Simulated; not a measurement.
# Energy of BN along a shift of atoms along one path

System: BN (Cm, 2 atoms in the cell).
Method: DFT LDA+D3(BJ), scalar-relativistic, plane waves, PAW, PAW set soft_1, no spin polarisation.

The 6 runs differ only in the geometry, by a shift of atoms along one path in a fixed cell. The shift s is measured from run 4: B1 moves along the Cartesian direction (0.00, 0.00, −1.00), and N2 with it in fixed proportion. The structure derives from a Materials Project entry.

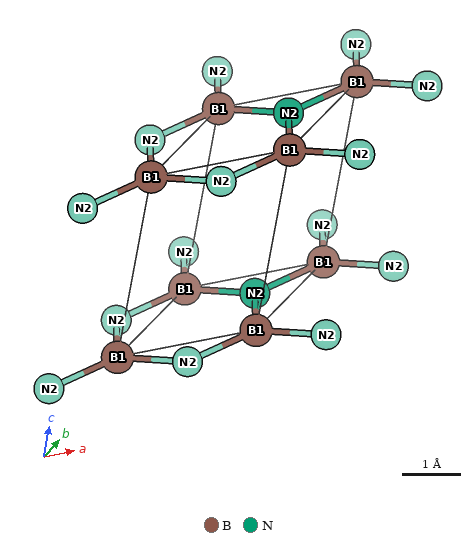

Figure 1. The structure of run 4 (ball-and-stick view of the reduced cell, seen at an oblique angle; neighbours outside the cell are drawn fainter; atoms are numbered from 1 in the order of the input).

**Input of run 4**
```yaml
crystal:
  lattice:
    - [1.2409123765, 0.7164410946, 2.9814331897]
    - [-1.2409123765, 0.7164410946, 2.9814331897]
    - [0.0, -1.4328821893, 2.9814331897]
  atoms:
    - { symbol: B, position: [0.0093421656, -0.004615716, -0.004615716] }
    - { symbol: "N", position: [0.3252146938, 0.3359867863, 0.3359867863] }
basis:
  ecutwfc: 520.0
kpoints:
  mp_grid: { grid: [12, 12, 12] }
hamiltonian:
  xc: lda
  pseudopotentials: { kind: paw, paw: { folder: soft_1 } }
  dispersion: d3bj
scf:
  occupations: { method: gaussian, width: 0.05 }
output:
  forces: true
  stress: true
  eigenvalues: true
```

Command:
```bash
dft run input.yaml --threads 1 --pin off --max-ram 2048MiB --backend cpu --events-out ev --progress --plain --runs-dir out
```

Run 3 differs from it as follows:
```diff
-    - { symbol: B, position: [0.0093421656, -0.004615716, -0.004615716] }
-    - { symbol: "N", position: [0.3252146938, 0.3359867863, 0.3359867863] }
+    - { symbol: B, position: [0.0140378939, 8.00122e-05, 8.00122e-05] }
+    - { symbol: "N", position: [0.3215907327, 0.3323628253, 0.3323628253] }
```

**Results, with one run withheld**

| run | shift s of B1 (Å) | free energy per atom, from the lowest run given (meV) | pressure (GPa) | gap on the mesh (eV) | force along the path (eV/Å) |
| --- | --- | --- | --- | --- | --- |
| 1 | −0.1260 | 146.37 | −4.68 | 3.91 | 4.604 |
| 2 | −0.0840 | 65.43 | −1.93 | 3.84 | 3.099 |
| 3 | −0.0420 | ? | ? | ? | ? |
| 4 | 0.0000 | 0.00 | 0.56 | 3.62 | −0.001 |
| 5 | 0.0840 | 67.11 | −1.10 | 3.27 | −3.217 |
| 6 | 0.1260 | 152.01 | −3.37 | 3.07 | −4.875 |

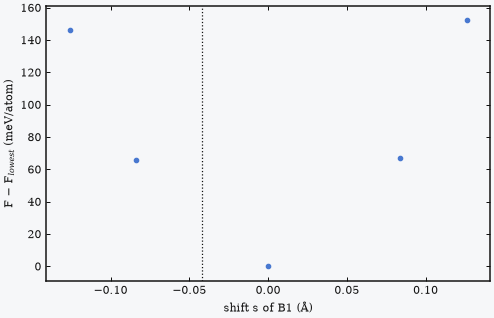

Figure 2. Free energy per atom of the runs given; the dotted line marks run 3.

Fit the runs given and predict run 3.

A cubic polynomial in the coordinate, fitted to the 5 runs given, misses them by at most 0.02 meV per atom. With x = s − 0.0000, it reads F = −0.022449 + 0.095238 x + 9398.1 x² + 1403.7 x³ (meV per atom). At run 3 it gives 16.45 meV per atom, and the run itself gives 16.44. The slope of the fit gives a force −dF/ds of 1.564 eV/Å along the path (summed over the atoms that move), and the printed forces give 1.562 eV/Å. The fit has its minimum at s = 0.0000 Å. The gap on the mesh goes, without turning, from 3.91 eV in run 1 to 3.07 eV in run 6; run 3 has 3.75 eV. These are gaps of this functional on this mesh, which can miss the band edges; they aren't the measured gap.

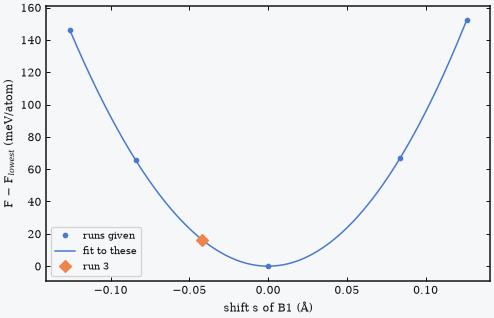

Figure 3. The fit and the withheld run.

**Output, shortened to warnings, some set-up lines, iterations and results (run 3)**
```
Warning: [file] the record states the generating functional pbe (its physics header spells it `PBE`), which answers neither for hamiltonian.xc's functional nor for the lda family's — results may be inconsistent (PPs are generated against a specific XC)
Warning: [file] the record states the generating functional pbe (its physics header spells it `PBE`), which answers neither for hamiltonian.xc's functional nor for the lda family's — results may be inconsistent (PPs are generated against a specific XC)
Warning: the engine holds no damping parameters fitted to this dispersion correction and functional, so the run takes those fitted to pbe (hamiltonian.dispersion, under Limitations)
Basis set: ecut = 520 eV, 419 PW (Γ)
Symmetry: 2 space group operations
k-points: 476 of 1728 (time reversal used)
Initial density: superposition of atomic densities (chi_scale 0.1, normalization cell, long waves kept (reshape's long-wave potential 0.00 eV rms))
[...]
SCF iter   1: F=—  HF=-528.020668 eV  |F-HF|=—  |Δ(HF+E_count)|=         —  Δρ=1.57e-1  dr2=3.68e0  ethr=3.10e-3  ⟨swp⟩=4.2  Hψ=25459  notcnv=0
SCF iter   2: F=—  HF=-526.764506 eV  |F-HF|=—  |Δ(HF+E_count)|=    1.26e0  Δρ=7.39e-2  dr2=4.74e-1  ethr=3.10e-3  ⟨swp⟩=3.0  Hψ=12695  notcnv=0
SCF iter   3: F=—  HF=-526.625610 eV  |F-HF|=—  |Δ(HF+E_count)|=   1.39e-1  Δρ=2.39e-2  dr2=5.11e-2  ethr=3.10e-3  ⟨swp⟩=2.2  Hψ=8601  notcnv=0
SCF iter   4: F=—  HF=-526.612329 eV  |F-HF|=—  |Δ(HF+E_count)|=   1.33e-2  Δρ=8.90e-3  dr2=6.91e-3  ethr=6.39e-4  ⟨swp⟩=1.6  Hψ=6682  notcnv=0
SCF iter   5: F=—  HF=-526.610556 eV  |F-HF|=—  |Δ(HF+E_count)|=   1.77e-3  Δρ=1.39e-3  dr2=1.62e-4  ethr=8.64e-5  ⟨swp⟩=2.5  Hψ=6644  notcnv=0
SCF iter   6: F=—  HF=-526.610527 eV  |F-HF|=—  |Δ(HF+E_count)|=   2.89e-5  Δρ=1.34e-4  dr2=1.42e-6  ethr=2.02e-6  ⟨swp⟩=2.0  Hψ=5505  notcnv=0
SCF iter   7: F=—  HF=-526.610527 eV  |F-HF|=—  |Δ(HF+E_count)|=   4.63e-8  Δρ=1.06e-5  dr2=1.45e-8  ethr=1.25e-9  ⟨swp⟩=6.0  Hψ=20642  notcnv=0
SCF iter   8: F=-526.610527 eV  HF=-526.610527 eV  |F-HF|=5.66e-11  |Δ(HF+E_count)|=   4.22e-9  Δρ=1.23e-6  dr2=1.07e-10  ethr=1.81e-10  ⟨swp⟩=1.8  Hψ=12516  notcnv=0
SCF 1 converged in 8 iterations: F = -526.610527 eV  dr2 = 1.07e-10
SCF converged after 8 iterations
Free energy (F): -526.610527 eV
Harris-Foulkes:  -526.610527 eV  (|F-HF|=5.66e-11)
Internal energy: -526.610527 eV  (E = F + TS)
E sigma→0 (E₀):  -526.610527 eV
Fermi energy:    7.801037 eV
--- Per-component energies (eV) ---
  E_band       = -10.249413
  E_kinetic    = 182.357332
  E_local      = -280.954209  (includes V_loc(G=0)·N_el)
  E_nonlocal   = 45.322656
  E_hartree    = 90.855432
  E_xc         = -91.304912
  E_vxc        = -113.222705  (∫ρ·V_xc dr)
  E_paw        = -192.114883  (= ΣΔE_a)
  E_vpaw       = -25.463375  (= ΣTr[D̂ρ^β])
  E_aug_tail   = -0.000040  (compensation charges beyond the density's cutoff)
  E_ewald      = -280.571011
  E_disp       = -0.326770  (pairwise vdW)
  E_core_change = 0.125878  (= ΣΔE_core)
  E_smearing   = -0.000000  (= −TS)
  E_closure    = -0.000000  (closes the sum)
  Σ components = -526.610527   (vs F -526.610527, Δ=0.00e0)
--- Forces (eV/Å), atoms counted from 1 ---
  atom   1  B     -1.26024969    -0.72760550    -0.88171377
  atom   2  N      1.26025059     0.72760602     0.88171799
  max |Σ_I F_I| component: 4.22e-6 eV/Å
--- Stress (GPa, compression-positive) ---
       -1.636102      -4.098014      -0.972052
       -4.098014       3.095877      -0.561215
       -0.972052      -0.561215      -1.958526
  P = ⅓ Tr σ = -0.1663 GPa (-1.663 kbar)
```

Notes on the run: the PAW datasets were made with another functional; the dispersion correction has no parameters fitted for this combination and takes those fitted for PBE.

Cost: 6 timed runs behind this (LDA+D3(BJ) single point; inputs of 2 atoms) took 5.7 to 6.4 s of wall time each (median 5.9 s), on one thread of Intel Xeon 6975P-C (Granite Rapids). The hosts were shared, and the program was a development build.
